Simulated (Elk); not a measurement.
## Second-order optical response of Se

Wanted: χ(2) of Se below and across the gap.

Calculated with Elk 11.2.3 (patched build); DFT, LDA, all-electron APW+lo, Dirac cores, scalar-relativistic bands, independent-particle optical response without local fields.

### Step 1. The structure

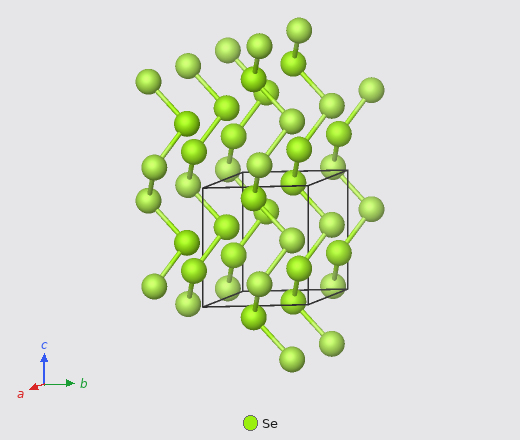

The starting structure, seen slightly off an axis (selenium green). 2×1×2 cells are drawn. Some periodic images of atoms are drawn too.

Structure file:

```cif
data_structure
_symmetry_space_group_name_H-M 'P 1'
_symmetry_Int_Tables_number 1
_cell_length_a 4.3662
_cell_length_b 4.3662
_cell_length_c 4.9536
_cell_angle_alpha 90.000
_cell_angle_beta 90.000
_cell_angle_gamma 120.000
_cell_volume 81.78
loop_
_atom_site_label
_atom_site_type_symbol
_atom_site_fract_x
_atom_site_fract_y
_atom_site_fract_z
_atom_site_occupancy
Se1 Se 0.77460 0.77460 0.00000 1
Se2 Se 0.00000 0.22540 0.66667 1
Se3 Se 0.22540 0.00000 0.33333 1
```

### Step 2. Ground state

The self-consistent density comes first; it also tells whether there is a gap, which decides the occupations and the need for a Drude term.

This step: DFT, LDA, all-electron APW+lo, Dirac cores, scalar-relativistic bands, ground state (Elk 11.2.3 (patched build)).

elk.in

```
tasks
  0
  120

xctype
  3

nempty
  8

lorbcnd
  .true.

rgkmax
  7.0

swidth
  0.0018375

maxscl
  100

epsengy
  1e-05

sppath
  './'

avec
  8.2509222053 0.0000000000 0.0000000000
  -4.1254611027 7.1455082345 0.0000000000
  0.0000000000 0.0000000000 9.3609473309

atoms
  1
  'Se.in'
  3
  0.7746000000 0.7746000000 0.0000000000   0.000 0.000 0.000
  0.0000000000 0.2254000000 0.6666666667   0.000 0.000 0.000
  0.2254000000 0.0000000000 0.3333333333   0.000 0.000 0.000

ngridk
  5 5 4

vkloff
  0.5000 0.5000 0.5000
```

On the command line:

```sh
> OMP_NUM_THREADS=2 elk
```

Numbers of over 12 decimals in the logs are rounded to 6 here.

The log of the run:

```text
┌─────────────────────────┐
│ Elk code version 11.2.3 │
└─────────────────────────┘

All units are atomic (Hartree, Bohr, etc.)

┌─────────────────────────────────────────────────┐
│ Ground-state run starting from atomic densities │
└─────────────────────────────────────────────────┘

Lattice vectors :
   8.250922205       0.000000000       0.000000000
  -4.125461103       7.145508235       0.000000000
   0.000000000       0.000000000       9.360947331

Reciprocal lattice vectors :
  0.7615130952      0.4396597905      -0.000000000
[...]
interstitial                :    6.376546542
 muffin-tins (core leakage)
  species : 1 (Se)
[...]
atom 2                    :    31.87448449     (  0.1899897054E-03)
   atom 3                    :    31.87448449     (  0.1899897054E-03)
 total in muffin-tins        :    95.62345346
 total calculated charge     :    101.9990532
 total charge                :    102.0000000
 error                       :   0.9467921801E-03

┌──────────────────────────────┐
│ Self-consistent loop stopped │
└──────────────────────────────┘

Warning : core states of species 1 leak from the muffin-tin :   0.1899897054E-03

Wrote STATE.OUT
[key lines of the parts left out:]
total energy                :     -7281.2454838656
```

It took 60 s on 2 threads of Arm Neoverse V2, shared host; peak memory 0.09 GiB; 2 min of CPU time.

Numbers from this step:

* total energy: -7281 Ha
* Fermi energy: 4.266 eV
* DOS at the Fermi level: 4.31e-6 states/eV/cell
* gap on the k-mesh: 1.404 eV
* direct gap on the mesh: 1.572 eV

There is a gap, 1.40 eV on this mesh (points off the mesh can give less).

### Step 3. Independent particles

With the density converged, the vertical transitions are summed over the zone.

This step: DFT, LDA, all-electron APW+lo, Dirac cores, scalar-relativistic bands, independent-particle optical response without local fields (Elk 11.2.3 (patched build)).

Edit elk.in of step 2 so:

```diff
@@ -1,4 +1,7 @@
 tasks
-  0
-  120
+  121
+
+optcomp
+  1 1
+  3 3
 
@@ -17,9 +20,7 @@
 swidth
-  0.0018375
+  0.0110248
 
-maxscl
-  100
-
-epsengy
-  1e-05
+wplot
+  400 100 0
+  0.0 1.10248
```

On the command line:

```sh
> OMP_NUM_THREADS=2 elk
```

The log of the run:

```text
┌─────────────────────────────────┐
│ Elk code version 11.2.3 started │
└─────────────────────────────────┘

┌────────────────────┐
│ Current task : 121 │
└────────────────────┘
Info(checkmt): changed muffin-tin radius of species 1 (Se) from   2.4000 to   2.2173

Info(findsymcrys): atomic basis shift (lattice) :
  0.2254000000      0.2254000000       0.000000000
See GEOMETRY.OUT for new atomic positions

Info(dielectric):
 dielectric tensor written to EPSILON_ij.OUT
 optical conductivity written to SIGMA_ij.OUT
 for components
  i = 1, j = 1
  i = 3, j = 3

┌──────────────────┐
│ Elk code stopped │
└──────────────────┘
```

Elapsed: 0.88 s, on 2 threads; peak memory 0.03 GiB.

Read-outs, printed or worked out from the files:

* electronic dielectric constant ε∞, mean over x, y and z (by symmetry where fewer were run): 12.82

The Im ε has structure finer than the step of the table below, so its rows give means over 2 eV, whole bins alone (the curve runs from 0 to 20.5 eV). Peaks (eV: height): E ∥ x 2.8: 12.9; E ∥ z 2.8: 24.7.

Sum at mesh points, not converged in k; values under the direct gap are tails of Lorentzian lines. Table of Im ε by photon energy; means over each step:

| photon energy (eV) | E ∥ x | E ∥ z |
| --- | --- | --- |
| 2 | 7.47 | 12.5 |
| 4 | 7.63 | 12.3 |
| 6 | 4.07 | 5.87 |
| 8 | 4.57 | 4.64 |
| 10 | 3.69 | 2.08 |
| 12 | 2.25 | 1.19 |
| 14 | 1.11 | 0.767 |
| 16 | 0.738 | 0.574 |
| 18 | 0.453 | 0.399 |

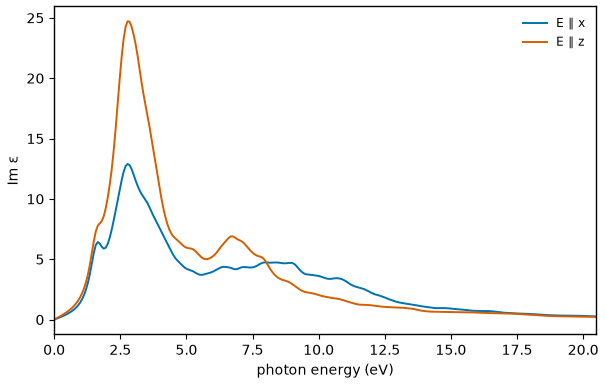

Im ε against photon energy.

### Step 4. Second-harmonic generation with scissors of 1.5 eV

χ(2) couples two photons to one and vanishes in a crystal with a centre of inversion.

This step: DFT, LDA, all-electron APW+lo, Dirac cores, scalar-relativistic bands, independent-particle second-harmonic generation (Elk 11.2.3 (patched build)).

Edit elk.in of step 3 so:

```diff
@@ -1,7 +1,7 @@
 tasks
-  121
+  125
 
 optcomp
-  1 1
-  3 3
+  1 1 1
+  1 2 3
 
@@ -20,7 +20,10 @@
 swidth
-  0.0110248
+  0.0036749
 
 wplot
-  400 100 0
-  0.0 1.10248
+  240 100 0
+  0.0 0.2205
+
+scissor
+  0.055124
```

On the command line:

```sh
> OMP_NUM_THREADS=2 elk
```

The log of the run:

```text
┌─────────────────────────────────┐
│ Elk code version 11.2.3 started │
└─────────────────────────────────┘

┌────────────────────┐
│ Current task : 125 │
└────────────────────┘
Info(checkmt): changed muffin-tin radius of species 1 (Se) from   2.4000 to   2.2173

Info(findsymcrys): atomic basis shift (lattice) :
  0.2254000000      0.2254000000       0.000000000
See GEOMETRY.OUT for new atomic positions

Info(nonlinopt):
 Following the convention in Phys. Rev. B 48, 11705 (1993) and
 Phys. Rev. B 53, 10751 (1996), the second-order response
 functions χ_II(-2ω;ω,ω), η_II(-2ω;ω,ω) and i/2ω σ_II(-2ω;ω,ω)
 were written to the files CHI_II_2WWW_abc.OUT,
 ETA_II_2WWW_abc.OUT and SIGMA_II_2WWW_abc.OUT, respectively

 The total second-order response function χ(-2ω;ω,ω) was
 written to the file CHI_2WWW_abc.OUT

 This was done for Cartesian components :
  a = 1, b = 1, c = 1
  a = 1, b = 2, c = 3

┌──────────────────┐
│ Elk code stopped │
└──────────────────┘
```

The job ended after 0.94 s (2 threads; peak memory 0.04 GiB; 1.8 s of CPU time).

Numbers from this step:

| Quantity | Value |
| --- | --- |
| largest chi(2) component at low energy | 78.07 pm/V |
| largest chi(2) at a resonance | 514.5 pm/V |

Sum at mesh points, not converged in k. |χ(2)(−2ω;ω,ω)| against pump photon energy:

| pump photon energy (eV) | xxx (pm/V) | xyz (pm/V) |
| --- | --- | --- |
| 0.5 | 85.3 | 5.85 |
| 1.0 | 116 | 3.02 |
| 1.5 | 223 | 162 |
| 2.0 | 479 | 150 |
| 2.5 | 359 | 101 |
| 3.0 | 488 | 148 |
| 3.5 | 280 | 127 |
| 4.0 | 332 | 172 |
| 4.5 | 216 | 39.6 |
| 5.0 | 176 | 23.7 |
| 5.5 | 65.1 | 68.7 |

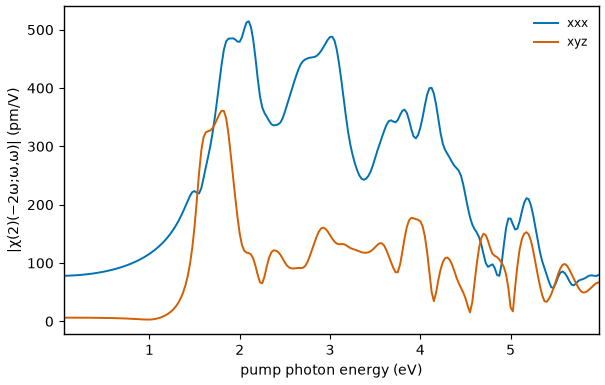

|χ(2)(−2ω;ω,ω)| against pump photon energy.

### Step 5. Outcome

| Property | Result |
| --- | --- |
| electronic dielectric constant ε∞, mean over x, y and z (by symmetry where fewer were run) (independent particles) | 12.8 |
| largest chi(2) component at low energy (second-harmonic generation with scissors of 1.5 eV, xxx) | 78.1 pm/V |

**Reading.** The largest component at low energy is 78.1 pm/V with a scissors shift of 1.5 eV; the highest resonance of the components run reaches 515 pm/V on the program's fine grid, a height that hangs on mesh and broadening. Excitons and phonon-assisted transitions are missing, and so are local fields; LDA gaps are as a rule too small, which pulls the onset down and ε∞ up. The curves end at 20 eV, about where the summed bands run out. The mesh misses the corner K of the hexagonal zone, so gaps read from it can be too wide where band edges lie there. In the base run the sum runs over mesh points 0.33 Å⁻¹ apart with no interpolation, so peaks are partly noise of the mesh, and static values can be far off. The mesh is shifted off Γ, so gaps read from it can miss the band edges. These are independent-particle sums without local fields or excitons; the scissors shift is typed, and χ(2) falls as the gap grows. Second-order sums converge slowly in k, and this mesh is coarse, so single components can be off by a large factor. Besides steps told in other documents, this task had 1 step that the program refused or didn't finish; those not told in a step above aren't shown.

[Machine, clock and banner lines and Python warnings are left out of the logs.]

[Logs are printed without paths, hosts, clocks, repeated set-up lines and the standing remarks that a program may print on its own settings, such as how far it seeks lower states.]

[Hosts, paths, dates, database ids (printed as entryN), source tags and the programs' standing remarks are cut or masked in the printed files.]
